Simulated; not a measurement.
# Neighbours in YMnO₃, shell by shell

YMnO₃ (space group P6₃/mmc, No. 194); a = 3.637 Å and c = 11.413 Å. Cell and atoms were relaxed with RPBE.

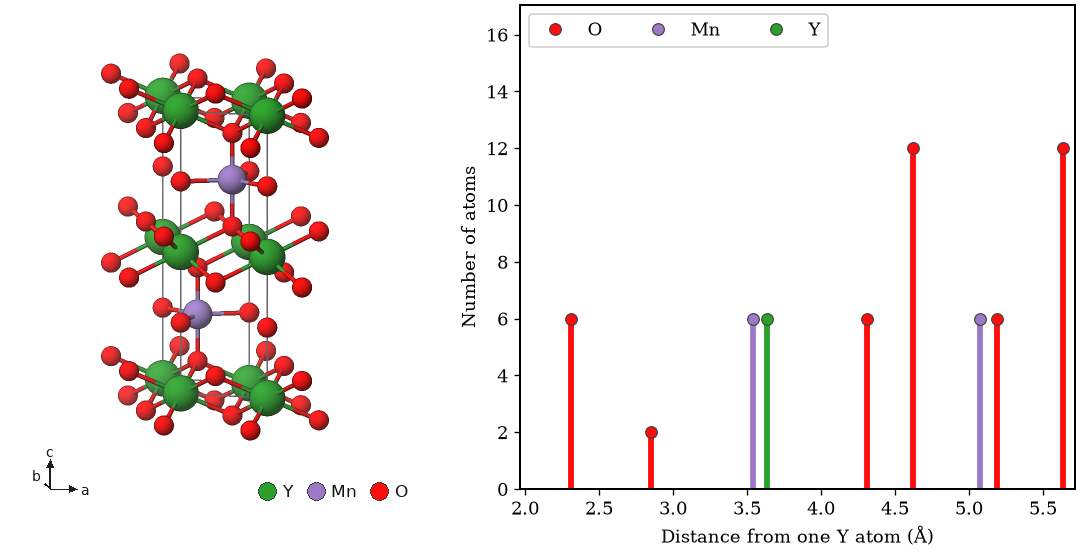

Counting outward from one Y, the atoms come in shells: 6 O at 2.31 Å, 2 O at 2.85 Å, 6 Mn at 3.54 Å and 6 Y at 3.64 Å. These are the distances at which a pair distribution function of the crystal peaks. The nearest other Y atoms lie 3.64 Å away, 1.57 times as far as the first shell.

| distance (Å) | element | atoms |
| --- | --- | --- |
| 2.310 | O | 6 |
| 2.853 | O | 2 |
| 3.543 | Mn | 6 |
| 3.637 | Y | 6 |
| 4.309 | O | 6 |
| 4.622 | O | 12 |
| 5.077 | Mn | 6 |
| 5.187 | O | 6 |
| 5.638 | O | 12 |

The run (cell relaxation, RPBE, spin-polarised, YMnO3, 10 atoms, k-mesh 9×9×4, cutoff 420 eV) took 55 s on 8 threads of Arm Neoverse V1, shared host.
